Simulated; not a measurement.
## ZnO (P6_3mc): Te_O, q = −1

Wanted: the geometry of Te_O at charge −1 in ZnO (P6_3mc), and the states that it brings. We take a cell of 72 host atoms with 1 O taken out and 1 Te put in.

Method: plane-wave PAW DFT, r2SCAN; relaxation and single points of a defect supercell at fixed charge in a uniform background.

### 1. The starting structure

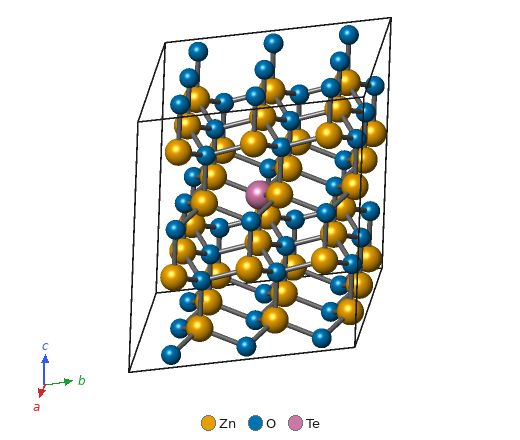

Start, viewed slightly off an axis; zinc orange, oxygen blue, tellurium pink. Some periodic images of atoms are drawn too.

The cell holds 72 atoms: 36 Zn, 35 O and 1 Te. Cell: a = 9.705 Å, b = 9.705 Å, c = 10.424 Å, α = 90.0°, β = 90.0°, γ = 120.0°. It derives from ZnO (space group P6_3mc). Nearest the centre at fractional (0.556, 0.444, 0.440): Te35 at 0.00 Å, Zn30 at 1.97 Å, Zn62 at 1.97 Å, Zn38 at 1.97 Å, Zn33 at 1.98 Å, O32 at 3.21 Å, O28 at 3.21 Å, O64 at 3.21 Å. The cell carries charge −1.

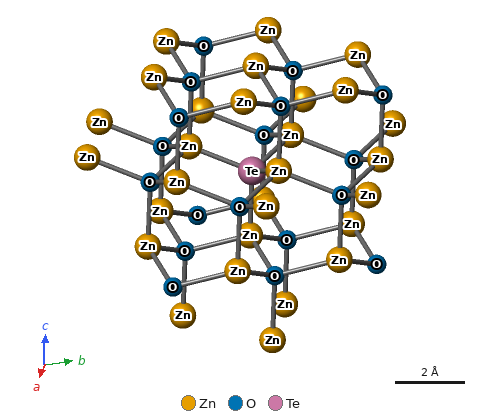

The atoms within 5 Å of the centre.

Known beforehand: the electronic dielectric constant, (5.30, 5.30, 5.34), and the static one, (10.07, 10.07, 10.93), from a response run on this crystal (DFPT, PBEsol) at that run's own cell.

The cell's shortest repeat is 9.7 Å.

Spin is on, and the cell's moment is fixed at 1 μB.

### 2. Relaxing the atoms, r2SCAN

Each atom starts 0.05 Å or so off its site in a random direction: a symmetric start keeps its symmetry, and would miss off-centre moves and Jahn–Teller distortions. Forces are taken at one point at (¼, ¼, ¼). The cell holds 1 electron more than the neutral one, with a uniform background that keeps it neutral on the whole. The electron count is odd, so at least one spin is unpaired; this run locks the moment at 1 μB.

Contents of qm1_M1.relax/input.yaml:

```yaml
crystal:
  lattice:
    - [9.70468648, 0.0, 0.0]
    - [-4.85234324, 8.40450503, 0.0]
    - [0.0, 0.0, 10.424417]
  atoms:
    - { symbol: Zn, position: [0.22222222, 0.11111111, 0.25020876] }
    - { symbol: Zn, position: [0.11111111, 0.22222222, 0.00020876] }
    - { symbol: O, position: [0.22222222, 0.11111111, 0.43994624] }
    - { symbol: O, position: [0.11111111, 0.22222222, 0.18994624] }
    - { symbol: Zn, position: [0.22222222, 0.11111111, 0.75020876] }
    - { symbol: Zn, position: [0.11111111, 0.22222222, 0.50020876] }
    - { symbol: O, position: [0.22222222, 0.11111111, 0.93994624] }
    - { symbol: O, position: [0.11111111, 0.22222222, 0.68994624] }
    - { symbol: Zn, position: [0.22222222, 0.44444444, 0.25020876] }
    - { symbol: Zn, position: [0.11111111, 0.55555556, 0.00020876] }
    - { symbol: O, position: [0.22222222, 0.44444444, 0.43994624] }
    - { symbol: O, position: [0.11111111, 0.55555556, 0.18994624] }
    - { symbol: Zn, position: [0.22222222, 0.44444444, 0.75020876] }
    - { symbol: Zn, position: [0.11111111, 0.55555556, 0.50020876] }
    - { symbol: O, position: [0.22222222, 0.44444444, 0.93994624] }
    - { symbol: O, position: [0.11111111, 0.55555556, 0.68994624] }
    - { symbol: Zn, position: [0.22222222, 0.77777778, 0.25020876] }
    - { symbol: Zn, position: [0.11111111, 0.88888889, 0.00020876] }
    - { symbol: O, position: [0.22222222, 0.77777778, 0.43994624] }
    - { symbol: O, position: [0.11111111, 0.88888889, 0.18994624] }
    - { symbol: Zn, position: [0.22222222, 0.77777778, 0.75020876] }
    - { symbol: Zn, position: [0.11111111, 0.88888889, 0.50020876] }
    - { symbol: O, position: [0.22222222, 0.77777778, 0.93994624] }
    - { symbol: O, position: [0.11111111, 0.88888889, 0.68994624] }
    - { symbol: Zn, position: [0.55555556, 0.11111111, 0.25020876] }
    - { symbol: Zn, position: [0.44444444, 0.22222222, 0.00020876] }
    - { symbol: O, position: [0.55555556, 0.11111111, 0.43994624] }
    - { symbol: O, position: [0.44444444, 0.22222222, 0.18994624] }
    - { symbol: Zn, position: [0.55555556, 0.11111111, 0.75020876] }
    - { symbol: Zn, position: [0.44444444, 0.22222222, 0.50020876] }
    - { symbol: O, position: [0.55555556, 0.11111111, 0.93994624] }
    - { symbol: O, position: [0.44444444, 0.22222222, 0.68994624] }
    - { symbol: Zn, position: [0.55555556, 0.44444444, 0.25020876] }
    - { symbol: Zn, position: [0.44444444, 0.55555556, 0.00020876] }
    - { symbol: Te, position: [0.55555556, 0.44444444, 0.43994624] }
    - { symbol: O, position: [0.44444444, 0.55555556, 0.18994624] }
    - { symbol: Zn, position: [0.55555556, 0.44444444, 0.75020876] }
    - { symbol: Zn, position: [0.44444444, 0.55555556, 0.50020876] }
    - { symbol: O, position: [0.55555556, 0.44444444, 0.93994624] }
    - { symbol: O, position: [0.44444444, 0.55555556, 0.68994624] }
    - { symbol: Zn, position: [0.55555556, 0.77777778, 0.25020876] }
    - { symbol: Zn, position: [0.44444444, 0.88888889, 0.00020876] }
    - { symbol: O, position: [0.55555556, 0.77777778, 0.43994624] }
    - { symbol: O, position: [0.44444444, 0.88888889, 0.18994624] }
    - { symbol: Zn, position: [0.55555556, 0.77777778, 0.75020876] }
    - { symbol: Zn, position: [0.44444444, 0.88888889, 0.50020876] }
    - { symbol: O, position: [0.55555556, 0.77777778, 0.93994624] }
    - { symbol: O, position: [0.44444444, 0.88888889, 0.68994624] }
    - { symbol: Zn, position: [0.88888889, 0.11111111, 0.25020876] }
    - { symbol: Zn, position: [0.77777778, 0.22222222, 0.00020876] }
    - { symbol: O, position: [0.88888889, 0.11111111, 0.43994624] }
    - { symbol: O, position: [0.77777778, 0.22222222, 0.18994624] }
    - { symbol: Zn, position: [0.88888889, 0.11111111, 0.75020876] }
    - { symbol: Zn, position: [0.77777778, 0.22222222, 0.50020876] }
    - { symbol: O, position: [0.88888889, 0.11111111, 0.93994624] }
    - { symbol: O, position: [0.77777778, 0.22222222, 0.68994624] }
    - { symbol: Zn, position: [0.88888889, 0.44444444, 0.25020876] }
    - { symbol: Zn, position: [0.77777778, 0.55555556, 0.00020876] }
    - { symbol: O, position: [0.88888889, 0.44444444, 0.43994624] }
    - { symbol: O, position: [0.77777778, 0.55555556, 0.18994624] }
    - { symbol: Zn, position: [0.88888889, 0.44444444, 0.75020876] }
    - { symbol: Zn, position: [0.77777778, 0.55555556, 0.50020876] }
    - { symbol: O, position: [0.88888889, 0.44444444, 0.93994624] }
    - { symbol: O, position: [0.77777778, 0.55555556, 0.68994624] }
    - { symbol: Zn, position: [0.88888889, 0.77777778, 0.25020876] }
    - { symbol: Zn, position: [0.77777778, 0.88888889, 0.00020876] }
    - { symbol: O, position: [0.88888889, 0.77777778, 0.43994624] }
    - { symbol: O, position: [0.77777778, 0.88888889, 0.18994624] }
    - { symbol: Zn, position: [0.88888889, 0.77777778, 0.75020876] }
    - { symbol: Zn, position: [0.77777778, 0.88888889, 0.50020876] }
    - { symbol: O, position: [0.88888889, 0.77777778, 0.93994624] }
    - { symbol: O, position: [0.77777778, 0.88888889, 0.68994624] }
  host:
    repeats: [3, 3, 2]
    atoms:
      - { symbol: Zn, position: [0.66666667, 0.33333333, 0.50041752] }
      - { symbol: Zn, position: [0.33333333, 0.66666667, 0.00041752] }
      - { symbol: O, position: [0.66666667, 0.33333333, 0.87989248] }
      - { symbol: O, position: [0.33333333, 0.66666667, 0.37989248] }
total_charge: -1
basis:
  ecutwfc: 500
  xc_grid: 2
hamiltonian:
  xc: r2scan
  pseudopotentials: { kind: paw, paw: { folder: soft_1 } }
kpoints:
  mp_grid: { grid: [1, 1, 1], shift: [0.25, 0.25, 0.25] }
magnetization:
  spin_polarized: true
  initial_magnetization: 1
  spin_locking: { lock_magnetization: hard }
scf:
  occupations: { method: fixed }
  max_iter: 80
output:
  forces: true
  charged_corrections:
    epsilon: [5.3, 5.3, 5.34]
    static_epsilon: [10.07, 10.07, 10.93]
    defect_position: [0.555556, 0.444444, 0.439946]
relax:
  f_tol: 0.02
  max_steps: 80
  random_displacement: { amplitude: 0.05, seed: 3535 }
checkpoint:
  write: "../qm1_M1.relax.run"
  compress: false
  write_wavefunctions: true
  write_every: 100000
```

Run with:

```console
> dft run input.yaml --threads 4 --pin off --max-ram 15073MiB --backend cpu --events-out ev --progress --plain --runs-dir out
```

Numbers of over 12 decimals in the logs are rounded to 6 here.

What it wrote:

```text
[... repeated set-up lines and file paths are left out, and long positions are rounded to six places ...]
Warning: This run holds its total moment fixed (magnetization.spin_locking.lock_magnetization: hard) and mixes its density by anderson or broyden (scf.mixing.algorithm, typed or taken by auto). [...]
Engine: dft, aarch64-unknown-linux-gnu
Pseudopotentials: kind: paw
Pseudopotential: Zn, paw, valence charge 12, recommended cutoff 500 eV (meta_gga), soft_1/Zn.paw
Pseudopotential: O, paw, valence charge 6, recommended cutoff 500 eV (meta_gga), soft_1/O.paw
Pseudopotential: Te, paw, valence charge 16, recommended cutoff 500 eV (meta_gga), soft_1/Te.paw
Functional definition: r2SCAN
  parameter k0 = 0.174
  parameter k1 = 0.065
  parameter a1 = 4.9479
  exchange = r2scan_x(k0 = k0, k1 = k1, a1 = a1)
  correlation = r2scan_c
Crystal: 72 atoms, lattice volume = 850.248 Å³
Basis set: ecut = 500 eV, 21561 PW (Γ), exchange–correlation on 144×144×160 points (8 copies of the dense FFT grid, shifted against one another)
Bands: 402, of which v1, the nominal top of the filled ones, is band 330 counted from 1 (329 counted from 0)
Symmetry: 1 space group operations
k-points: 1
Non-local potential: Zn, projectors of the file, l = 0: 2, l = 1: 2, l = 2: 3, l = 3: 1
Non-local potential: O, projectors of the file, l = 0: 2, l = 1: 2, l = 2: 1
Non-local potential: Te, projectors of the file, l = 0: 2, l = 1: 2, l = 2: 2, l = 3: 1
PAW form: soft (Blöchl's): semilocal exchange-correlation on the pseudo side does not see the compensation charge
PAW frozen core: Zn, regenerated for the run's functional (the file was generated under x = pbe(κ = 0.804, μ = 0.219515), c = pbe(β = 0.066725))
PAW frozen core: O, regenerated for the run's functional (the file was generated under x = pbe(κ = 0.804, μ = 0.219515), c = pbe(β = 0.066725))
PAW frozen core: Te, regenerated for the run's functional (the file was generated under x = pbe(κ = 0.804, μ = 0.219515), c = pbe(β = 0.066725))
PAW one-centre angular grid: Zn, 590 points (default); XC on 160 Gauss nodes
PAW one-centre angular grid: O, 302 points (default); XC on 160 Gauss nodes
PAW one-centre angular grid: Te, 590 points (default); XC on 160 Gauss nodes
Initial density: superposition of atomic densities (chi_scale 0.1, normalization cell, long waves kept (reshape's long-wave potential 0.56 eV rms))
Starting moments: Σ|m| = 1 μB on 72 of 72 sites
Initial wavefunctions: pseudopotential atomic-orbital guess
Functional: x = r2scan, c = r2scan; τ floored in thin density (d = 2e-4 eV/Å³)
SCF iter   1: F=—  HF=-146638.472431 eV  |F-HF|=—  |Δ(HF+E_count)|=         —  Δρ=5.82e-2 (↑5.57e-2 ↓5.82e-2)  dr2=6.69e1  dr2_τ=3.89e-1  dr2_m=1.43e-2  M=1.000 μB ∫|m|=1.001 μB  β_m=1.20  ethr=3.10e-3  ⟨swp⟩=6.0  Hψ=3370  notcnv=0  defer=140
preconditioner: auto → Resta (q_TF=auto, 2.615 Å⁻¹)  ε∞=5.8  [insulator: Δε(μ)=0.808 eV  Ē_g=14.813 eV  n_scr=242 (ndim 8)  ℏωp=32.4 eV  f_vac=0.000  ε∞_Penn≈5.8]
spin=Collinear: Resta preconditioning applied to the charge; magnetization (m = ρ↑ − ρ↓) channel mixes plain (no charge-response kernel on spin).
SCF iter   2: F=—  HF=-146626.040945 eV  |F-HF|=—  |Δ(HF+E_count)|=    1.24e1  Δρ=3.05e-2 (↑3.05e-2 ↓3.03e-2)  dr2=2.44e1  dr2_τ=8.44e-2  dr2_m=2.68e-4  M=1.000 μB ∫|m|=1.026 μB  β_m=1.20  ethr=3.10e-3  ⟨swp⟩=3.0  Hψ=1475  notcnv=0  defer=138  κ⁻¹=1.0e0(r=1)
SCF iter   3: F=—  HF=-146623.202966 eV  |F-HF|=—  |Δ(HF+E_count)|=    2.84e0  Δρ=8.77e-3 (↑8.71e-3 ↓8.77e-3)  dr2=4.30e0  dr2_τ=1.31e-2  dr2_m=8.08e-4  M=1.000 μB ∫|m|=1.049 μB  β_m=1.20  ethr=3.10e-3  ⟨swp⟩=3.0  Hψ=1376  notcnv=0  defer=139  κ⁻¹=2.1e-2(r=2)
SCF iter   4: F=—  HF=-146622.292150 eV  |F-HF|=—  |Δ(HF+E_count)|=   9.11e-1  Δρ=4.00e-3 (↑3.55e-3 ↓4.00e-3)  dr2=4.66e-1  dr2_τ=4.18e-3  dr2_m=1.89e-3  M=1.000 μB ∫|m|=1.055 μB  β_m=1.20  ethr=6.53e-4  ⟨swp⟩=3.0  Hψ=1469  notcnv=0  defer=141  κ⁻¹=8.0e-3(r=3)
SCF iter   5: F=—  HF=-146622.460476 eV  |F-HF|=—  |Δ(HF+E_count)|=   1.68e-1  Δρ=3.78e-3 (↑3.78e-3 ↓3.65e-3)  dr2=2.26e-1  dr2_τ=1.19e-3  dr2_m=9.66e-5  M=1.000 μB ∫|m|=1.056 μB  β_m=1.20  ethr=7.07e-5  ⟨swp⟩=3.0  Hψ=1364  notcnv=0  defer=141  κ⁻¹=8.8e-4(r=4)
SCF iter   6: F=—  HF=-146622.496065 eV  |F-HF|=—  |Δ(HF+E_count)|=   3.56e-2  Δρ=7.63e-4 (↑6.17e-4 ↓7.63e-4)  dr2=1.66e-2  dr2_τ=1.58e-4  dr2_m=4.69e-4  M=1.000 μB ∫|m|=1.055 μB  β_m=1.20  ethr=3.43e-5  ⟨swp⟩=3.0  Hψ=1340  notcnv=0  defer=141  κ⁻¹=2.7e-4(r=5)
SCF iter   7: F=—  HF=-146622.486379 eV  |F-HF|=—  |Δ(HF+E_count)|=   9.69e-3  Δρ=5.35e-4 (↑5.06e-4 ↓5.35e-4)  dr2=4.46e-3  dr2_τ=3.59e-5  dr2_m=2.28e-5  M=1.000 μB ∫|m|=1.054 μB  β_m=1.20  ethr=2.51e-6  ⟨swp⟩=3.0  Hψ=1265  notcnv=0  defer=141  κ⁻¹=6.6e-5(r=6)
SCF iter   8: F=—  HF=-146622.496968 eV  |F-HF|=—  |Δ(HF+E_count)|=   1.06e-2  Δρ=3.86e-4 (↑3.86e-4 ↓3.48e-4)  dr2=1.76e-3  dr2_τ=1.10e-5  dr2_m=6.68e-6  M=1.000 μB ∫|m|=1.054 μB  β_m=1.20  ethr=6.76e-7  ⟨swp⟩=2.0  Hψ=1505  notcnv=0  defer=141  κ⁻¹=1.6e-5(r=7)
SCF iter   9: F=—  HF=-146622.503668 eV  |F-HF|=—  |Δ(HF+E_count)|=   6.70e-3  Δρ=2.51e-4 (↑2.50e-4 ↓2.51e-4)  dr2=1.16e-3  dr2_τ=3.04e-6  dr2_m=1.27e-7  M=1.000 μB ∫|m|=1.054 μB  β_m=1.20  ethr=2.67e-7  ⟨swp⟩=2.0  Hψ=1333  notcnv=0  defer=141  κ⁻¹=2.6e-6(r=8)
[...]
relax step   9: F+E_penalty+E_count = -146632.07281441 eV  Δ(F+E_penalty+E_count) = -5.735e-5 eV  max|allowed force component| = 2.772e-3 eV/Å  Δτ_max = 0.0034 Å  (7 SCF iters, accepted)
NSCF: frozen V_eff on 1 k-points
the band table was solved once a step of the walk had ended and its energy, with any forces and stress, was formed, with the checks that follow a solve (3120 applications of the Hamiltonian). They found nothing against the state; [...]
iter 1 solved again at ethr=3.31e-12 eV; its pass at ethr=3.10e-3 eV (dr2=2.18e-8 eV) is discarded
SCF iter   1: F=—  HF=-146632.072814 eV  |F-HF|=—  |Δ(HF+E_count)|=         —  Δρ=8.35e-7 (↑8.35e-7 ↓7.98e-7)  dr2=2.17e-8  dr2_τ=5.04e-11  dr2_m=1.72e-10  M=1.000 μB ∫|m|=1.052 μB  β_m=1.20  ethr=3.31e-12  ⟨swp⟩=3.0  Hψ=2991  notcnv=0
SCF iter   2: F=-146632.072814 eV  HF=-146632.072814 eV  |F-HF|=3.20e-10  |Δ(HF+E_count)|=   3.96e-9  Δρ=6.23e-7 (↑6.15e-7 ↓6.23e-7)  dr2=1.36e-8  dr2_τ=3.08e-11  dr2_m=7.71e-12  M=1.000 μB ∫|m|=1.052 μB  ethr=3.29e-12  ⟨swp⟩=3.0  Hψ=1473  notcnv=0
SCF 10 converged in 2 iterations: F = -146632.072814 eV  dr2 = 1.36e-8
NSCF: frozen V_eff on 1 k-points
the band table was solved once a step of the walk had ended and its energy, with any forces and stress, was formed, with the checks that follow a solve (2292 applications of the Hamiltonian). They found nothing against the state; [...]
SCF converged after 2 iterations
Stability not checked: this state was not tested for a lower state beside it, because the mixer in use, unlike msr1, does not test its closes by its own steps (another_mixer; see scf.mixing.algorithm and scf.lower_state_search)
Magnetization: 1.0000 μB (330.0000 up, 329.0000 down)
Absolute magnetization: 1.0668 μB (∫|ρ↑−ρ↓|, with the PAW one-centre terms)
Spin contamination: 0.0003 ħ² per cell (⟨S²⟩ above its minimum at these occupations)
Per-site moments (μB) at R_I (Å): [(0.00192463, 0.809904), (0.00179847, 0.808568), (0.00783343, 0.794892), [... 69 left out ...]
Free energy (F): -146632.072814 eV
Harris-Foulkes:  -146632.072814 eV  (|F-HF|=3.20e-10)
Internal energy: -146632.072814 eV  (E = F + TS)
E sigma→0 (E₀):  -146632.072814 eV
Fermi energy:    9.975849 (↑ 9.975849, ↓ 7.725939) eV
--- Per-component energies (eV) ---
  E_band       = 829.313283
  E_kinetic    = 11387.411141
  E_local      = -80529.299881  (includes V_loc(G=0)·N_el)
  E_nonlocal   = 31829.646425
  E_hartree    = 30587.059339
  E_xc         = -5107.647262
  E_vxc        = -5520.855754  (∫ρ·V_xc dr)
  E_paw        = -79540.795961  (= ΣΔE_a)
  E_vpaw       = -17835.804358  (= ΣTr[D̂ρ^β])
  E_aug_tail   = 0.011233  (compensation charges beyond the density's cutoff)
  E_vtau       = 324.085836  (kinetic-family band-sum trace: ∫τ·v_τ [+ j·A + Jᵃ·Aᵃ] dr)
  E_ewald      = -55251.050575
  E_core_change = -7.407273  (= ΣΔE_core)
  E_smearing   = -0.000000  (= −TS)
  E_closure    = 0.000000  (closes the sum)
  E_deformation_potential = -14.550448  (in the stress; not in F)
  Σ components = -146632.072814   (vs F -146632.072814, Δ=0.00e0)
--- Forces (eV/Å), atoms counted from 1 ---
  atom   1  Zn     0.00092820     0.00051131    -0.00168709
  atom   2  Zn     0.00071762     0.00068985     0.00048520
  [... 25 atoms left out ...]
  atom  28  O     -0.00015105    -0.00181531    -0.00208876
  [... 1 atom left out ...]
  atom  30  Zn     0.00013262     0.00091413     0.00221571
  [... 1 atom left out ...]
  atom  32  O      0.00004194    -0.00062331    -0.00267258
  atom  33  Zn     0.00006069    -0.00023066    -0.00090194
  [... 1 atom left out ...]
  atom  35  Te     0.00018355    -0.00014180     0.00228987
  [... 2 atoms left out ...]
  atom  38  Zn     0.00017376    -0.00001388     0.00246809
  [... 1 atom left out ...]
  atom  40  O     -0.00055094     0.00048112    -0.00238209
  [... 19 atoms left out ...]
  atom  60  O      0.00168188     0.00073023    -0.00234092
  [... 1 atom left out ...]
  atom  62  Zn     0.00018853    -0.00111988     0.00220767
  [... 1 atom left out ...]
  atom  64  O      0.00041172     0.00065373    -0.00275146
  [... 8 atoms left out ...]
  max |Σ_I F_I| component: 1.58e-3 eV/Å
--- Charged-cell corrections in eV (Makov–Payne, q = -1.000 e, ε = [10.070, 10.070, 10.930]) ---
  F (periodic)     = -146632.072814  (uncorrected; the corrections below are reported, never added to it)
  E_corr1          = +0.209311  (monopole, q²α_M/2ε̄L, of the cell on which ε is isotropic)
  F Makov-Payne    = -146631.863503  (F + E_corr1; no measured alignment; for a localised charge, not one spread in a band: unchecked)
  no potential alignment in this run, which stands beside a crystal: run the host's input off dft write-host-input, and read the two finished runs by dft place-levels (neither reads a slab, a wire or a sheet, whose cell leaves a vacuum)
--- Band table (eV) ---
  k-point 0 ↑: bands = ["-28.0088", "-28.0081", "-28.0042", "-27.9793", [... 394 left out ...] "17.9268", "18.0550", "18.0924", "18.1870"]
  k-point 0 ↓: bands = ["-28.0050", "-28.0036", "-27.9991", "-27.9757", [... 394 left out ...] "17.9584", "18.0872", "18.1242", "18.2169"]
--- Relaxed structure (9 steps of the walk, 8 accepted, 0 SCFs on fresh bases) ---
  F+E_penalty+E_count = -146632.07281441 eV   max|allowed force component| = 2.772e-3 eV/Å
  atoms:
    - { symbol: Zn, position: [0.226032, 0.112333, 0.249880] }
    - { symbol: Zn, position: [0.108730, 0.221059, 0.005159] }
    [... 25 atoms left out ...]
    - { symbol: O, position: [0.438744, 0.210929, 0.172345] }
    [... 1 atom left out ...]
    - { symbol: Zn, position: [0.421200, 0.176009, 0.519961] }
    [... 1 atom left out ...]
    - { symbol: O, position: [0.440121, 0.213879, 0.705610] }
    - { symbol: Zn, position: [0.555463, 0.444037, 0.188673] }
    [... 1 atom left out ...]
    - { symbol: Te, position: [0.555968, 0.444912, 0.428493] }
    [... 2 atoms left out ...]
    - { symbol: Zn, position: [0.420890, 0.578924, 0.519838] }
    [... 1 atom left out ...]
    - { symbol: O, position: [0.440011, 0.559743, 0.705445] }
    [... 19 atoms left out ...]
    - { symbol: O, position: [0.788694, 0.560925, 0.172198] }
    [... 1 atom left out ...]
    - { symbol: Zn, position: [0.824630, 0.579073, 0.520200] }
    [... 1 atom left out ...]
    - { symbol: O, position: [0.786088, 0.559781, 0.705627] }
    [... 8 atoms left out ...]
```

Run time: 14 min. Hardware: 4 threads of Arm Neoverse V1, shared host; peak memory 5.1 GiB; 54 min of CPU time.

[end of part 1 of 2]

[Logs are printed without paths, hosts, clocks, repeated set-up lines and the standing remarks that a program may print on its own settings, such as how far it seeks lower states.]

[Hosts, paths, dates, database ids (printed as entryN), source tags and the programs' standing remarks are cut or masked in the printed files.]

[A defect's name tells the site on which it was built; relaxed atoms can leave that site.]

[For some hosts the program warned that the k-mesh of the response run may be too coarse for force constants and the static dielectric constant; such warnings are not shown here.]
